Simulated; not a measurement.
# Vibrations at H_i in LaOF (P4/nmm)

Which modes are local to H_i in LaOF (P4/nmm), and how do they shift with mass?

Main program and level: unnamed code; plane-wave PAW DFT, LDA; finite-displacement force constants among the atoms nearest to a defect, the others at rest.

## Step 1: Set-up

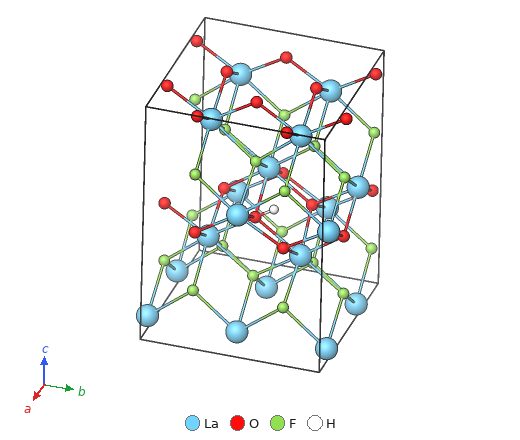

The starting structure, seen slightly off an axis (lanthanum blue, oxygen red, fluorine green, hydrogen white). Some periodic images of atoms are drawn too.

The cell holds 49 atoms: 16 La, 16 O, 16 F and 1 H. Cell: a = 8.002 Å, b = 8.002 Å, c = 11.424 Å, α = 90.0°, β = 90.0°, γ = 90.0°. It derives from LaOF (space group P4/nmm). Nearest the centre at fractional (0.375, 0.500, 0.804): O45 at 1.12 Å, H49 at 1.30 Å, La19 at 1.33 Å, O22 at 2.24 Å, O10 at 2.33 Å, F42 at 2.40 Å, La32 at 2.95 Å, La44 at 3.07 Å. The cell carries charge +1.

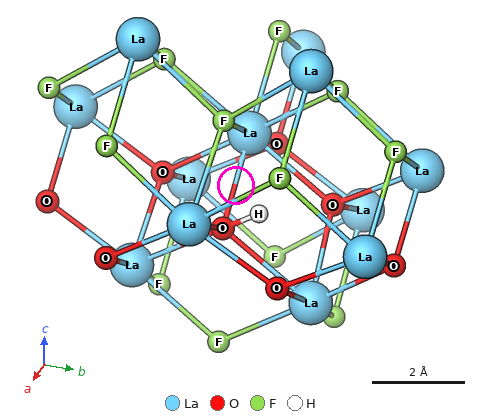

The atoms within 5 Å of the centre. A ring marks the centre wherever it is empty.

The cell's shortest repeat is 8.0 Å.

## Step 2: Vibrational modes, charge +1

Displacing only the atoms next to the defect is far cheaper than the whole cell and serves for modes that stay there; each atom costs up to six self-consistent solves.

The 8 atoms nearest to the defect's light atom are displaced in turn, the others stay at rest.

Input file phon.qp1/input.yaml:

```yaml
crystal:
  lattice:
    - [8.00238957, 0.0, 0.0]
    - [0.0, 8.00238957, 0.0]
    - [0.0, 0.0, 11.42435399]
  atoms:
    - { symbol: La, position: [0.2476338145, -0.00224097023, 0.35721320361] }
    - { symbol: La, position: [-0.00173499213, 0.24450735345, 0.14207311164] }
    - { symbol: O, position: [-0.00173709262, -0.00335186593, 0.2498489803] }
    - { symbol: O, position: [0.24837547879, 0.24699534759, 0.24939910175] }
    - { symbol: F, position: [0.24650976219, 0.24393840517, -0.00072041306] }
    - { symbol: F, position: [-0.00174775758, -0.00452774734, -0.00192954066] }
    - { symbol: La, position: [0.24864292901, -0.0067797957, 0.85893586152] }
    - { symbol: La, position: [-0.00175139594, 0.24368806895, 0.63807788352] }
    - { symbol: O, position: [-0.00176177376, -0.0062272532, 0.74871609201] }
    - { symbol: O, position: [0.25039604713, 0.24885807273, 0.74984931127] }
    - { symbol: F, position: [0.24901455404, 0.24649639695, 0.50067928839] }
    - { symbol: F, position: [-0.00171905708, -0.00371756268, 0.50043559296] }
    - { symbol: La, position: [0.24788313283, 0.49658470579, 0.35833869801] }
    - { symbol: La, position: [-0.00173841375, 0.74758752452, 0.14192342345] }
    - { symbol: O, position: [-0.00173606659, 0.4964450151, 0.25016099371] }
    - { symbol: O, position: [0.24862572026, 0.74679685038, 0.24979852778] }
    - { symbol: F, position: [0.24552834915, 0.74380958576, -0.00124291139] }
    - { symbol: F, position: [-0.00177009262, 0.49383834824, 0.00170006593] }
    - { symbol: La, position: [0.23338313676, 0.4898375641, 0.86516671669] }
    - { symbol: La, position: [-0.00175175478, 0.74557162656, 0.63989400099] }
    - { symbol: O, position: [-0.00175481214, 0.49469471606, 0.75187311356] }
    - { symbol: O, position: [0.2553219472, 0.74099368986, 0.74998891752] }
    - { symbol: F, position: [0.24747106182, 0.75020759685, 0.49957855461] }
    - { symbol: F, position: [-0.00174590441, 0.49659992035, 0.50169510566] }
    - { symbol: La, position: [0.74889614524, -0.00224171487, 0.35720765932] }
    - { symbol: La, position: [0.49826420932, 0.24652828335, 0.14029904] }
    - { symbol: O, position: [0.49826220062, -0.0028799134, 0.24874468242] }
    - { symbol: O, position: [0.74815010713, 0.24699150742, 0.24939321803] }
    - { symbol: F, position: [0.74998215096, 0.24395089027, -0.00071851971] }
    - { symbol: F, position: [0.49825053823, -0.00569891855, -0.00335644717] }
    - { symbol: La, position: [0.74784021973, -0.00677603785, 0.85892610737] }
    - { symbol: La, position: [0.49823734651, 0.24501785671, 0.63848908104] }
    - { symbol: O, position: [0.4982429873, -0.00190122088, 0.74451506734] }
    - { symbol: O, position: [0.74609800347, 0.24886668523, 0.74984488918] }
    - { symbol: F, position: [0.74749144736, 0.2464782231, 0.50066228429] }
    - { symbol: F, position: [0.49826322986, 0.00441450247, 0.49915977987] }
    - { symbol: La, position: [0.74863860127, 0.49658367809, 0.35833740099] }
    - { symbol: La, position: [0.49826015758, 0.74616795486, 0.14042347681] }
    - { symbol: O, position: [0.49826290478, 0.49611443214, 0.24964112923] }
    - { symbol: O, position: [0.74789694612, 0.74679825201, 0.24979830146] }
    - { symbol: F, position: [0.75099173566, 0.74381798378, -0.00124182137] }
    - { symbol: F, position: [0.49826825726, 0.49865661913, -0.00497158246] }
    - { symbol: La, position: [0.76310695615, 0.48983090748, 0.86517270114] }
    - { symbol: La, position: [0.49824977021, 0.76160093912, 0.62787545015] }
    - { symbol: O, position: [0.49824869091, 0.50380581751, 0.75677846724] }
    - { symbol: O, position: [0.74115074565, 0.74099620899, 0.74999125804] }
    - { symbol: F, position: [0.74905452667, 0.75019759955, 0.49958137389] }
    - { symbol: F, position: [0.49826905383, 0.49958397019, 0.50434807707] }
    - { symbol: H, position: [0.49826554877, 0.60653982644, 0.80374395088] }
  host:
    repeats: [2, 2, 2]
    atoms:
      - { symbol: La, position: [0.5, 0.0, 0.71800177] }
      - { symbol: La, position: [0.0, 0.5, 0.28199823] }
      - { symbol: O, position: [0.0, 0.0, 0.5] }
      - { symbol: O, position: [0.5, 0.5, 0.5] }
      - { symbol: F, position: [0.5, 0.5, 0.0] }
      - { symbol: F, position: [0.0, 0.0, 0.0] }
total_charge: 1
basis:
  ecutwfc: 420
  xc_grid: 2
hamiltonian:
  xc: lda
kpoints:
  mp_grid: { grid: [1, 1, 1] }
scf:
  occupations: { method: fermi_dirac, width: 0.01 }
  max_iter: 80
output: {}
checkpoint:
  read: "../qp1.relax_smeared.run"
  write: "../phon.qp1.run"
  compress: false
  write_wavefunctions: false
  write_every: 100000
phonons:
  supercell: [1, 1, 1]
  displaced_sites: [18, 21, 41, 42, 43, 44, 45, 48]
```

Launch:

```
> dft run input.yaml --threads 4 --pin off --max-ram 7536MiB --backend cpu --events-out ev --progress --plain --runs-dir out
```

Numbers of over 12 decimals in the logs are rounded to 6 here.

Log:

```text
[... repeated set-up lines and file paths are left out, and long positions are rounded to six places ...]
Engine: dft, x86_64-unknown-linux-gnu
Pseudopotentials: kind: paw
Pseudopotential: La, paw, valence charge 11, recommended cutoff 420 eV (normal), La.paw
Pseudopotential: O, paw, valence charge 6, recommended cutoff 420 eV (normal), O.paw
Pseudopotential: F, paw, valence charge 7, recommended cutoff 420 eV (normal), F.paw
Pseudopotential: H, paw, valence charge 1, recommended cutoff 420 eV (normal), H.paw
Functional definition: SPW92
  exchange = slater_x
  correlation = pw_c
Crystal: 49 atoms, lattice volume = 731.596 Å³
Basis set: ecut = 420 eV, 14327 PW (Γ), exchange–correlation on 108×108×160 points (8 copies of the dense FFT grid, shifted against one another)
Bands: 241, of which v1, the nominal top of the filled ones, is band 192 counted from 1 (191 counted from 0)
Symmetry: 1 space group operations
k-points: 1
Non-local potential: La, projectors of the file, l = 0: 3, l = 1: 2, l = 2: 2, l = 3: 3
Non-local potential: O, projectors of the file, l = 0: 2, l = 1: 2, l = 2: 1
Non-local potential: F, projectors of the file, l = 0: 2, l = 1: 2, l = 2: 1
Non-local potential: H, projectors of the file, l = 0: 2, l = 1: 1
PAW form: soft (Blöchl's): semilocal exchange-correlation on the pseudo side does not see the compensation charge
PAW frozen core: La, regenerated for the run's functional, and the local potential with it (the file was generated under x = pbe(κ = 0.804, μ = 0.219515), c = pbe(β = 0.066725))
PAW frozen core: O, regenerated for the run's functional, and the local potential with it (the file was generated under x = pbe(κ = 0.804, μ = 0.219515), c = pbe(β = 0.066725))
PAW frozen core: F, regenerated for the run's functional, and the local potential with it (the file was generated under x = pbe(κ = 0.804, μ = 0.219515), c = pbe(β = 0.066725))
PAW one-centre angular grid: La, 590 points (default); XC on 64 Gauss nodes
PAW one-centre angular grid: O, 110 points (default); XC on 64 Gauss nodes
PAW one-centre angular grid: F, 110 points (default); XC on 64 Gauss nodes
PAW one-centre angular grid: H, 110 points (default); XC on 64 Gauss nodes
Initial density: read from a saved state, or passed on in memory by an earlier SCF of this step, an earlier step, the calling program or the single point that the run made first
Initial wavefunctions: those read from a saved state, or passed on in memory by an earlier step or the calling program
Functional: x = slater, c = lda
iter 1 solved again at ethr=5.06e-12 eV; its pass at ethr=3.10e-3 eV (dr2=1.94e-8 eV) is discarded
SCF iter   1: F=—  HF=-118929.896352 eV  |F-HF|=—  |Δ(HF+E_count)|=         —  Δρ=1.49e-6  dr2=1.95e-8  ethr=5.06e-12  ⟨swp⟩=4.0  Hψ=690  notcnv=0
preconditioner: auto → Resta (q_TF=auto, 2.450 Å⁻¹)  ε∞=4.6  [insulator: Δε(μ)=4.521 eV  Ē_g=13.517 eV  σ=0.010 eV  W_gap=1.00  n_scr=180 (ndim 8)  ℏωp=25.8 eV  f_vac=0.065  D(μ)=0.00/eV (n_scr^D=0)  ε∞_Penn≈4.6]
SCF iter   2: F=—  HF=-118929.896352 eV  |F-HF|=—  |Δ(HF+E_count)|=   1.56e-9  Δρ=7.51e-7  dr2=7.57e-9  ethr=5.06e-12  ⟨swp⟩=2.0  Hψ=393  notcnv=0
SCF iter   3: F=—  HF=-118929.896352 eV  |F-HF|=—  |Δ(HF+E_count)|=  2.47e-10  Δρ=4.82e-7  dr2=3.20e-9  ethr=1.97e-12  ⟨swp⟩=2.0  Hψ=282  notcnv=0
SCF iter   4: F=—  HF=-118929.896352 eV  |F-HF|=—  |Δ(HF+E_count)|=  1.46e-11  Δρ=2.33e-7  dr2=2.98e-10  ethr=1.00e-12  ⟨swp⟩=2.0  Hψ=383  notcnv=0
SCF iter   5: F=-118929.896352 eV  HF=-118929.896352 eV  |F-HF|=0.00e0  |Δ(HF+E_count)|=  4.37e-11  Δρ=5.85e-8  dr2=2.32e-11  ethr=1.00e-12  ⟨swp⟩=4.0  Hψ=883  notcnv=0
SCF 1 converged in 5 iterations: F = -118929.896352 eV  dr2 = 2.32e-11
[...]
SCF 2 converged in 9 iterations: F = -118929.896294 eV  dr2 = 4.57e-12
[...]
SCF 3 converged in 4 iterations: F = -118929.896306 eV  dr2 = 3.98e-12
[...]
SCF 9 converged in 4 iterations: F = -118929.896321 eV  dr2 = 2.84e-12
[...]
SCF 10 converged in 9 iterations: F = -118929.896326 eV  dr2 = 5.53e-12
[...]
SCF 11 converged in 4 iterations: F = -118929.896322 eV  dr2 = 2.91e-12
[...]
SCF 12 converged in 9 iterations: F = -118929.896324 eV  dr2 = 5.18e-12
[...]
SCF 13 converged in 4 iterations: F = -118929.896335 eV  dr2 = 2.19e-12
[...]
SCF 14 converged in 9 iterations: F = -118929.896323 eV  dr2 = 1.57e-12
[...]
SCF 45 converged in 4 iterations: F = -118929.896293 eV  dr2 = 3.50e-12
[...]
SCF 46 converged in 9 iterations: F = -118929.896313 eV  dr2 = 3.80e-12
[...]
SCF 47 converged in 4 iterations: F = -118929.896315 eV  dr2 = 3.77e-12
[...]
SCF 48 converged in 10 iterations: F = -118929.896315 eV  dr2 = 4.74e-12
[...]
SCF 49 converged in 4 iterations: F = -118929.896297 eV  dr2 = 5.15e-12
SCF converged after 5 iterations
Free energy (F): -118929.896352 eV
Harris-Foulkes:  -118929.896352 eV  (|F-HF|=0.00e0)
Internal energy: -118929.896352 eV  (E = F + TS)
E sigma→0 (E₀):  -118929.896352 eV
Fermi energy:    10.641124 eV
--- Per-component energies (eV) ---
  E_band       = -591.689838
  E_kinetic    = 9203.138258
  E_local      = -19153.459716  (includes V_loc(G=0)·N_el)
  E_nonlocal   = 3617.573411
  E_hartree    = 7001.147356
  E_xc         = -4653.271127
  E_vxc        = -5506.927814  (∫ρ·V_xc dr)
  E_paw        = -89272.410090  (= ΣΔE_a)
  E_vpaw       = -2754.379397  (= ΣTr[D̂ρ^β])
  E_aug_tail   = 0.070668  (compensation charges beyond the density's cutoff)
  E_ewald      = -25681.211345
  E_core_change = 8.526233  (= ΣΔE_core)
  E_smearing   = -0.000000  (= −TS)
  E_closure    = 0.000000  (closes the sum)
  E_deformation_potential = 19.359602  (in the stress; not in F)
  Σ components = -118929.896352   (vs F -118929.896352, Δ=0.00e0)
--- Forces (eV/Å), atoms counted from 1 ---
  atom   1  La     0.00136616     0.00151599    -0.00299366
  atom   2  La    -0.00040170    -0.00107757    -0.00843192
  [... 7 atoms left out ...]
  atom  10  O      0.00204832     0.00020822    -0.00255150
  [... 6 atoms left out ...]
  atom  17  F     -0.00043610    -0.00118440     0.00301922
  [... 1 atom left out ...]
  atom  19  La    -0.00252940    -0.00065840     0.00422059
  [... 1 atom left out ...]
  atom  21  O      0.00034261    -0.00013736    -0.00250778
  atom  22  O      0.00241103     0.00081919    -0.00224003
  [... 9 atoms left out ...]
  atom  32  La     0.00110109    -0.00772016     0.00168342
  [... 9 atoms left out ...]
  atom  42  F     -0.00058949     0.00203167     0.00296609
  [... 1 atom left out ...]
  atom  44  La     0.00011878     0.00773422     0.00470320
  atom  45  O     -0.00060890    -0.00290105    -0.00044253
  [... 3 atoms left out ...]
  atom  49  H     -0.00013329     0.00021605     0.00053783
  max |Σ_I F_I| component: 1.73e-6 eV/Å
--- Band table (eV) ---
  k-point 0: bands = ["-21.2025", "-21.0849", "-21.0524", "-20.9764", [... 233 left out ...] "14.0403", "14.0463", "14.0507", "14.0683"]
--- Phonons: 48 displaced members + reference (amplitude 0.0025 Å, Σ member SCF iterations 320) ---
  symmetry images taken by strict's conditions (phonons.symmetry_images: auto; settled by no image being taken that strict refuses)
  force constants formed among 8 of 49 sites (La 18, O 21, F 41, La 42, La 43, O 44, O 45, H 48); the other 41 at rest. The modes move the named sites alone.
  the frequencies, the zero-point energy and the sums are of the block with the acoustic sum rule laid on its rows. Row sums over every site: 4.6e-4 eV/Å² at the most
  transpose residual: 5.0e-4 eV/Å²
  largest component of a force at the reference: 7.7e-3 eV/Å on a named site, 8.4e-3 eV/Å on a site at rest
  frequencies among the named sites at Γ of the cell (cm⁻¹): 104.12 129.66 132.23 141.53 151.30 155.87 160.86 171.51 205.05 215.79 227.50 240.70 270.85 290.33 326.17 338.99 350.93 380.84 413.01 434.20 439.13 768.61 945.29 3489.57
  unstable modes among the named sites: 0
  frequencies as built, with no sum rule (cm⁻¹): 104.12 129.66 132.23 141.52 151.30 155.87 160.86 171.51 205.05 215.79 227.51 240.71 270.85 290.34 326.17 338.99 350.93 380.84 413.01 434.20 439.12 768.61 945.29 3489.58
  zero-point energy: 0.649928 eV/cell   skipped modes (ω ≤ 0): 0
  not written: the harmonic force-constant file, the file of eigenvectors (these modes' are written with the force constants), the density of states and the dispersion, which are of every site
```

The job ended after 2.5 min (4 threads of Intel Xeon Platinum 8259CL at 2.50GHz (Skylake/Cascade Lake), shared host; peak memory 1 GiB; 9 min of CPU time).

In the SCF lines HF is the Harris–Foulkes energy and dr2 the Hartree energy of the density residual, in eV; the loop may stop once dr2 is under the threshold and the program's other checks hold. Hψ counts applications of the Hamiltonian.

Frequencies (cm⁻¹): 104, 130, 132, 142, 151, 156, 161, 172, 205, 216, 228, 241, 271, 290, 326, 339, 351, 381, 413, 434, 439, 769, 945, 3490.

The highest modes, neighbours within 0.3 cm⁻¹ together, with the atoms that hold the largest share of the mass-weighted motion:

| mode (cm⁻¹) | modes | mostly on | share |
| --- | --- | --- | --- |
| 3490 | 1 | H49 | 0.94 |
| 945 | 1 | H49 | 0.98 |
| 769 | 1 | H49 | 0.95 |
| 439 | 1 | 3 O atoms | 0.97 |
| 434 | 1 | 3 O atoms | 0.97 |
| 413 | 1 | 3 O atoms | 0.97 |
| 381 | 1 | 3 O atoms | 0.94 |
| 351 | 1 | 3 O atoms | 1.00 |
| 339 | 1 | 3 O atoms | 0.97 |
| 326 | 1 | 3 O atoms | 0.71 |
| 290 | 1 | 3 O atoms | 0.92 |
| 271 | 1 | 3 O atoms | 0.92 |

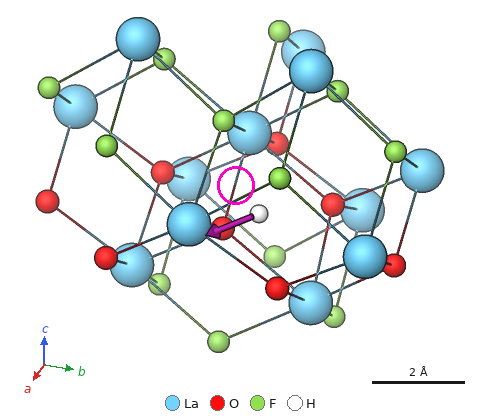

Displacements in the mode at 3490 cm⁻¹; arrows are exaggerated. A ring marks the centre wherever it is empty.

The same force constants with one atom's mass changed (harmonic; one of equivalent atoms and modes; a selection: the three modes with most weight on each atom were tried, and rows pass where the shift fits the atom's share). 0.113 u is the muon, whose zero-point motion makes the harmonic value poor.

| atom | mass (u) | new mass (u) | mode (cm⁻¹) | with the new mass (cm⁻¹) | old over new |
| --- | --- | --- | --- | --- | --- |
| H49 | 1.008 | 0.113 | 3490 | 10123 | 0.345 |
| H49 | 1.008 | 0.113 | 945 | 2798 | 0.338 |
| H49 | 1.008 | 0.113 | 769 | 2244 | 0.343 |
| H49 | 1.008 | 2.014 | 3490 | 2542 | 1.373 |
| H49 | 1.008 | 2.014 | 945 | 675 | 1.400 |
| H49 | 1.008 | 2.014 | 769 | 561 | 1.370 |
| H49 | 1.008 | 3.016 | 3490 | 2137 | 1.633 |
| H49 | 1.008 | 3.016 | 945 | 558 | 1.693 |
| H49 | 1.008 | 3.016 | 769 | 483 | 1.590 |
| O45 | 15.999 | 17.999 | 434 | 421 | 1.031 |
| O46 | 15.999 | 17.999 | 413 | 403 | 1.026 |
| O46 | 15.999 | 17.999 | 351 | 341 | 1.030 |
| O46 | 15.999 | 17.999 | 339 | 331 | 1.024 |
| O45 | 15.999 | 17.999 | 326 | 316 | 1.031 |
| O45 | 15.999 | 17.999 | 290 | 278 | 1.042 |

## Step 3: Summary of results

```yaml
atoms_displaced: 8
highest_modes: 3490, 945, 769, 439 cm⁻¹
highest_mode_lies_on: H49, share 0.94
```

What this shows: The highest mode among the displaced atoms lies at 3490 cm⁻¹, with a share of 0.94 on H49. More than 3 % above the host's highest zone-centre mode (552 cm⁻¹, from a linear-response run of the host's unit cell, which may be at another functional or a lower cutoff, so it is good to some per cent) lie 3490 cm⁻¹ (H49), 945 cm⁻¹ (H49), 769 cm⁻¹ (H49). A mode above the host's spectrum can't spread into the crystal, and holding atoms can only lower the highest mode, so that one is local unless the host has higher modes off the zone centre. In the relaxed cell the nearest neighbours of H49 are O45 at 0.98 Å, O46 at 2.30 Å and O22 at 2.31 Å. Deuterium moves the 3490 cm⁻¹ mode to 2542 cm⁻¹, a ratio of 1.373 against √2 = 1.414 for a hydrogen on a fixed wall. These values are harmonic: anharmonicity lowers a free stretch of hydrogen by some per cent, and for hydrogen in a short hydrogen bond or a bridge it is much larger. Limits: harmonic modes at zero temperature, the far atoms held, one cell of 49 atoms sampled at the zone centre, and LDA's own bond lengths, which move frequencies by a few per cent.

[Logs are printed without paths, hosts, clocks, repeated set-up lines and the standing remarks that a program may print on its own settings, such as how far it seeks lower states.]

[Hosts, paths, dates, database ids (printed as entryN), source tags and the programs' standing remarks are cut or masked in the printed files.]

[For some hosts the program warned that the k-mesh of the response run may be too coarse for force constants and the static dielectric constant; such warnings are not shown here.]
